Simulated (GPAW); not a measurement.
# Dielectric function and optical constants of BaMgMnO3, part 2 of 2

Aim: the dielectric function of BaMgMnO3, and the optical constants that follow from it.

GPAW 26.7.0; DFT, revPBE, plane-wave PAW (GPAW data sets), scalar-relativistic, RPA, optical limit.

So far. Step 2 (Ground state): There are states at the Fermi level within the smearing, so the occupations stay smeared and the carriers get a Drude term.

## 4. Dielectric function on the coarser mesh, 6×6×4

Transitions between filled and empty bands, summed over the zone, give the optical response, so mesh, band count and broadening shape it.

This step: DFT, revPBE, plane-wave PAW (GPAW data sets), scalar-relativistic, RPA, optical limit (GPAW 26.7.0).

Contents of df.py:

```python
from gpaw.response.df import DielectricFunction

df = DielectricFunction('full.gpw', frequencies={'type': 'nonlinear', 'domega0': 0.03, 'omega2': 8},
                        ecut=80,
                        eta=0.05,
                        nbands=56,
                        rate=0.2,
                        txt='df.txt')
for direction in ['x']:
    df.get_dielectric_function(xc='RPA', direction=direction, filename=f'df_{direction}.csv')
```

Launch:

```
OMP_NUM_THREADS=1 python df.py
```

Numbers of over 12 decimals in the logs are rounded to 6 here.

Output:

```text
Using integrator: PointIntegrator
NonLinearFrequencyDescriptor(from 0.000 to 104.051 eV, 544 points)
Nonperiodic BCs:  [False False False]
Using integrator: PointIntegrator
NonLinearFrequencyDescriptor(from 0.000 to 104.051 eV, 544 points)
Nonperiodic BCs:  [False False False]
Using integrator: PointIntegrator

Calculating chi0 body with:
    Ground state adapter containing:
    Number of spins: 2
    Number of kpoints: 144
    Number of irreducible kpoints: 76
    Number of completely occupied states: 24
    Number of partially occupied states: 30

    Linear response parametrization:
    q_c: [0.0, 0.0, 0.0]
    Number of frequency points: 544
    Planewave cutoff: 80.0
    Number of bands: 56
    Number of planewaves: 137
    Broadening (eta): 0.05

Integrating chi0 body.

Symmetries of q_c:
    Direct symmetries (Uq -> q): 1
    Indirect symmetries (TUq -> q): 1
In total 2 allowed symmetries.

76 groups of equivalent kpoints. 47.222222% reduction.

Integral kind: spectral function

Calculating chi0 optical extensions with:
    Ground state adapter containing:
    Number of spins: 2
    Number of kpoints: 144
    Number of irreducible kpoints: 76
    Number of completely occupied states: 24
    Number of partially occupied states: 30

    Linear response parametrization:
    Number of frequency points: 544
    Planewave cutoff: 80.0
    Number of bands: 56
    Number of planewaves: 137
    Broadening (eta): 0.05
Integrating chi0 head and wings.

Symmetries of q_c:
    Direct symmetries (Uq -> q): 1
    Indirect symmetries (TUq -> q): 1
In total 2 allowed symmetries.

76 groups of equivalent kpoints. 47.222222% reduction.

Integral kind: spectral function wings

Calculating drude chi0 with:
    Number of frequency points:544
    Plasma frequency decay rate: 0.2 eV

    Ground state adapter containing:
    Number of spins: 2
    Number of kpoints: 144
    Number of irreducible kpoints: 76
    Number of completely occupied states: 24
    Number of partially occupied states: 30

Symmetries of q_c:
    Direct symmetries (Uq -> q): 1
    Indirect symmetries (TUq -> q): 1
In total 2 allowed symmetries.

76 groups of equivalent kpoints. 47.222222% reduction.

Integral kind: intraband
Plasma frequency:
[[0.14+0.j   0.  +0.01j 0.01-0.j  ]
 [0.  +0.01j 0.1 -0.j   0.01-0.j  ]
 [0.01-0.j   0.01-0.j   0.02+0.j  ]]
```

Wall time 70 s (1 thread of Arm Neoverse V2, shared host); peak memory 0.84 GiB.

Some rows of df_x.csv (energy; Re and Im without local fields; Re and Im with them):

```text
0.000000, 5.125097, 0.000000, 4.848942, 0.000000
0.429336, 4.618785, 0.073517, 4.341577, 0.073272
0.878195, 4.782974, 0.038241, 4.502345, 0.037774
1.347938, 4.703093, 0.167726, 4.415666, 0.168812
1.840057, 5.447087, 0.472767, 5.165868, 0.466464
2.356191, 4.725283, 0.493062, 4.384720, 0.507629
2.898142, 5.296904, 0.347158, 4.921675, 0.357037
3.467895, 5.487547, 1.044925, 5.000317, 1.051762
4.067647, 5.442763, 2.200996, 5.018462, 2.055685
4.699832, 6.109818, 2.466102, 5.569131, 2.193507
5.367152, 4.545300, 3.788540, 4.251197, 3.380214
6.072622, 4.405037, 3.989615, 4.016500, 3.563892
6.819608, 3.621464, 6.287451, 3.880884, 5.216572
7.611886, 0.444597, 4.513624, 0.739679, 4.564896
8.453705, 0.864183, 2.972017, 0.833136, 3.099584
9.349861, 0.775429, 2.851335, 0.620939, 2.731941
10.305790, 0.780845, 1.956305, 0.628897, 1.869665
11.327680, 0.836826, 1.707652, 0.624764, 1.657782
12.422601, 1.164675, 1.610364, 0.868220, 1.464694
13.598673, 1.427921, 1.997206, 1.085222, 1.659665
14.865263, 1.053782, 2.022290, 0.730231, 1.536409
```

Sum at mesh points, not converged in k. Im ε, E ∥ x against photon energy; read off at these points:

```
photon energy (eV)  Im ε, E ∥ x
              1.00       0.0550
              1.50        0.135
              2.00        0.804
              2.50        0.341
              3.00        0.566
              3.50        0.966
              4.00         2.27
              4.50         2.15
              5.00         2.91
              5.17         3.50
              5.50         2.95
              6.00         3.55
              6.50         3.75
              6.87         5.42
              7.00         5.27
              7.50         5.24
              8.00         3.69
              8.50         3.07
              9.00         3.01
              9.50         2.61
              9.68         3.10
             10.00         2.37
             10.50         2.10
             11.00         1.73
             11.50         1.57
             12.00         1.46
             12.50         1.40
             13.00         1.47
             13.50         1.64
             14.00         1.75
             14.31         1.94
             14.50         1.81
```

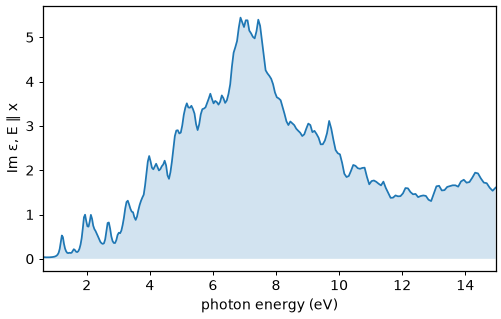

Im ε, E ∥ x against photon energy.

Values under 1 per cm are given as 1; sum at mesh points, not converged in k. The absorption coefficient, E ∥ x by photon energy:

```
photon energy (eV)  absorption coefficient, E ∥ x (1/cm)
                 2                                 37733
                 4                                 2.0e5
                 6                                 5.0e5
                 8                                 1.0e6
                10                                 1.0e6
                12                                 7.6e5
                14                                 1.0e6
```

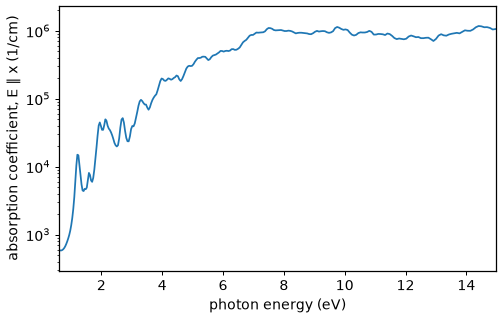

Absorption coefficient, E ∥ x against photon energy.

Sum at mesh points, not converged in k. Im ε, E ∥ x against photon energy; read off at these points:

```
photon energy (eV)  without local fields  with local fields
               1.0                0.0557             0.0550
               2.0                 0.783              0.804
               3.0                 0.551              0.566
               4.0                  2.46               2.27
               5.0                  3.27               2.91
               5.2                  3.86               3.46
               6.0                  3.93               3.55
               6.9                  6.23               5.39
               7.0                  5.98               5.27
               8.0                  3.55               3.69
               9.0                  3.10               3.01
               9.7                  3.24               3.07
              10.0                  2.47               2.37
              11.0                  1.77               1.73
              12.0                  1.63               1.46
              13.0                  1.77               1.47
              14.0                  2.25               1.75
              14.3                  2.57               1.93
```

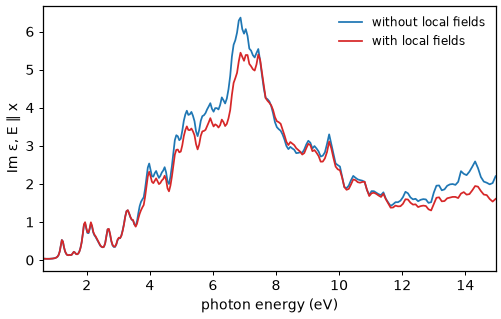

Im ε, E ∥ x, plotted against photon energy.

The loss function −Im 1/ε at q → 0, E ∥ x has structure finer than the step of the table below, so its rows give means over 1 eV, whole bins alone (the curve runs from 0.619 to 15.0 eV). Peaks (eV: height): 10.2: 0.512, 11.6: 0.602, 14.8: 0.540.

Sum at mesh points, not converged in k. Table of loss function −Im 1/ε at q → 0, E ∥ x by energy loss; means over each step:

```
energy loss (eV)  loss function −Im 1/ε at q → 0, E ∥ x
               2                                 0.0240
               3                                 0.0287
               4                                 0.0575
               5                                 0.0876
               6                                  0.117
               7                                  0.144
               8                                  0.258
               9                                  0.324
              10                                  0.411
              11                                  0.503
              12                                  0.522
              13                                  0.444
              14                                  0.427
```

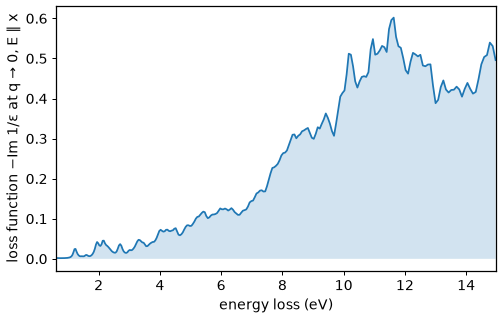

Loss function −Im 1/ε at q → 0, E ∥ x against energy loss.

The reflectivity at normal incidence, E ∥ x has structure finer than the step of the table below, so its rows give means over 1 eV, whole bins alone (the curve runs from 0.619 to 15.0 eV). Peaks (eV: height): 1.9: 15.5, 5.1: 20.0, 7.5: 27.7, 9.8: 21.7, 10.8: 15.9, 14.4: 12.7.

Sum at mesh points, not converged in k. Table of reflectivity at normal incidence, E ∥ x by photon energy; means over each step:

```
photon energy (eV)  reflectivity at normal incidence, E ∥ x (%)
                 2                                         13.7
                 3                                         14.9
                 4                                         17.1
                 5                                         18.7
                 6                                         19.0
                 7                                         24.4
                 8                                         23.1
                 9                                         18.3
                10                                         17.5
                11                                         13.6
                12                                         9.17
                13                                         8.13
                14                                         10.4
```

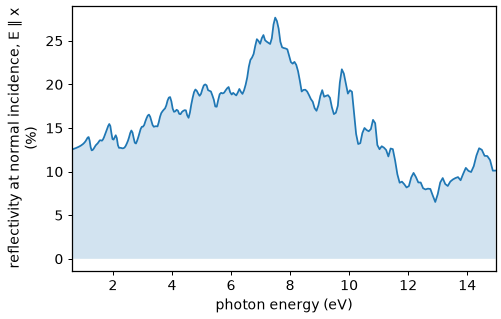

Reflectivity at normal incidence, E ∥ x against photon energy.

At chosen wavelengths:

```
wavelength (nm)     n      k  R (%)     1/α
           1064  2.19  0.074   13.9  1.1 µm
            800  2.17  0.039   13.6  1.6 µm
            633  2.18  0.219   14.2  230 nm
            450  2.13  0.145   13.3  246 nm
            405  2.28  0.128   15.4  252 nm
            365  2.24  0.248   15.2  117 nm
            248  2.36  0.617   19.1   32 nm
```

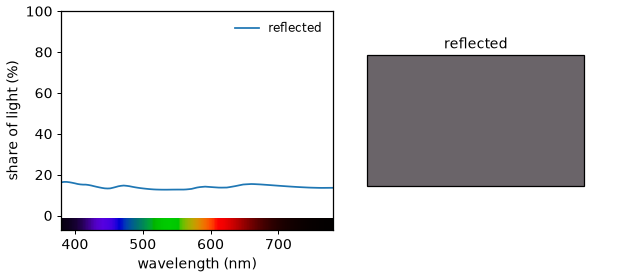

Light reflected across the visible range, with the colour that it makes of daylight (sRGB).

A polished face would reflect 13 % of daylight and look grey (CIE x = 0.315, y = 0.320 under D65).

## 5. What came out

In words: At this level (revPBE, RPA) BaMgMnO3 is a metal. The mesh is too coarse to trust the carriers' weight, the reflectivity or the colour to better than tens of per cent. A polished face would reflect 13 % of daylight and look grey (CIE x = 0.315, y = 0.320 under D65). The carriers' damping of 0.2 eV is typed, not computed; it shapes the response at the lowest energies. Spin-orbit coupling is left out although heavy atoms are present. The magnetic state comes from one start and need not be the lowest. In this version of GPAW the matrix elements of the optical limit are incomplete, which can lower ε − 1 by up to a tenth where first-row anions or d states rule, and shift it by more in d metals. GPAW's carrier term has the form −ωp²/(ω + i·rate)², which damps like twice the rate and fails at low energy, so the curves leave the lowest energies out. The sum runs over mesh points 0.30 Å⁻¹ apart with no interpolation, so peaks are partly noise of the mesh, and the Drude plasma energy, a sum over the Fermi surface, isn't converged. Besides steps told in other documents, this task had 1 step that ran out of time; those not told in a step above aren't shown.

[Machine, clock and banner lines and Python warnings are left out of the logs.]

[Logs are printed without paths, hosts, clocks, repeated set-up lines and the standing remarks that a program may print on its own settings, such as how far it seeks lower states.]

[Hosts, paths, dates, database ids (printed as entryN), source tags and the programs' standing remarks are cut or masked in the printed files.]
